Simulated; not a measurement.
# Mg_Ga in GaP: formation energy and charge states

Mg on a Ga site (Mg_Ga) in GaP (F4̄3m), in a supercell of 54 atoms, by HSE06, at geometries from r²SCAN. Formation energies are given with chemical potentials of the pure elements. For Ga that is the Ga-rich limit. Other conditions shift all charge states alike, by an amount that depends on the compounds of Mg too. Each straight piece belongs to one charge state, whose charge is the slope; dots mark the transition levels.

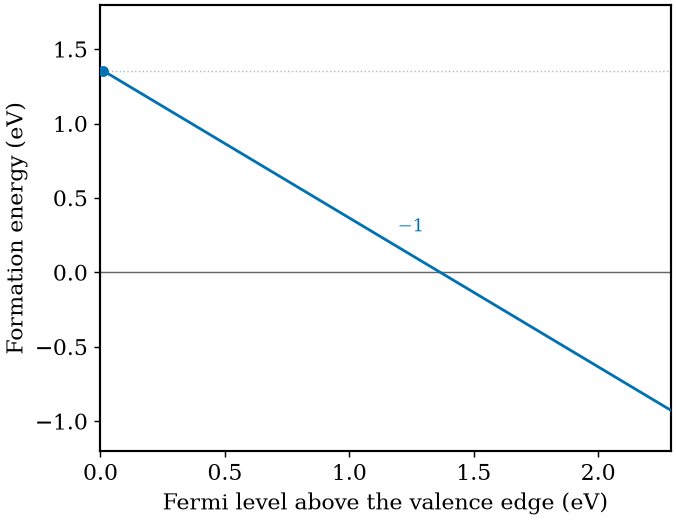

As the Fermi level rises through the gap, the lowest state goes 0 → −1. The transition level is ε(0/−1) = 0.01 eV, counted from the valence edge. ε(0/−1) lies so close to a band edge that a cell of 54 atoms can't tell it from a shallow level. The formation energy is negative above about 1.4 eV; the crystal would take up the defect until the Fermi level leaves that range.

Charge states from +1 to −1 were run. In charge state +1 carriers would sit in a band of the host, so it is left out. The corrections for finite cell size reach 0.21 eV. The gap is 2.29 eV in HSE06. Mg is taken from the pure element. If one of its compounds is more stable under these conditions, the defect costs more, by the same amount in every charge state.

Unless a measurement is named, the values are calculated.

Measured cost of this study's runs, whether or not they are used above, on shared hosts:

| run | level | formula | atoms | charge | k-mesh | cutoff | hardware | wall time |
| --- | --- | --- | --- | --- | --- | --- | --- | --- |
| SCF | HSE06 | MgGa26P27 | 54 | -1 | 2×2×2 | 420 eV | 1 × NVIDIA GB200 (shared by up to 2 runs) with 32 threads of Arm Neoverse V2 | 20 s |
| SCF and fields at the nuclei | HSE06, spin-polarised | MgGa26P27 | 54 | 0 | 2×2×2 | 420 eV | 1 × NVIDIA GB200 (shared by up to 2 runs) with 32 threads of Arm Neoverse V2 | 49 s |
| SCF | HSE06 | MgGa26P27 | 54 | +1 | 2×2×2 | 420 eV | 1 × NVIDIA GB200 (shared by up to 2 runs) with 32 threads of Arm Neoverse V2 | 26 s |
| SCF and fields at the nuclei | HSE06, spin-polarised | MgGa26P27 | 54 | +1 | 2×2×2 | 420 eV | 1 × NVIDIA GB200 (shared by up to 2 runs) with 32 threads of Arm Neoverse V2 | 50 s |
| SCF | HSE06 | GaP | 54 | 0 | 2×2×2 | 420 eV | 1 × NVIDIA GB200 (shared by up to 2 runs) with 32 threads of Arm Neoverse V2 | 13 s |
| SCF | HSE06 | GaP | 2 | 0 | 6×6×6 | 420 eV | 1 × NVIDIA GB200 (shared by up to 2 runs) with 32 threads of Arm Neoverse V2 | 3.7 s |
| place-levels (post-processing) | HSE06 | MgGa26P27 | 54 | 0 | – | – | 32 threads of Arm Neoverse V2 | 0.25 s |

Each time is that of one step. Some steps read the files of earlier runs, which need not all be listed here.
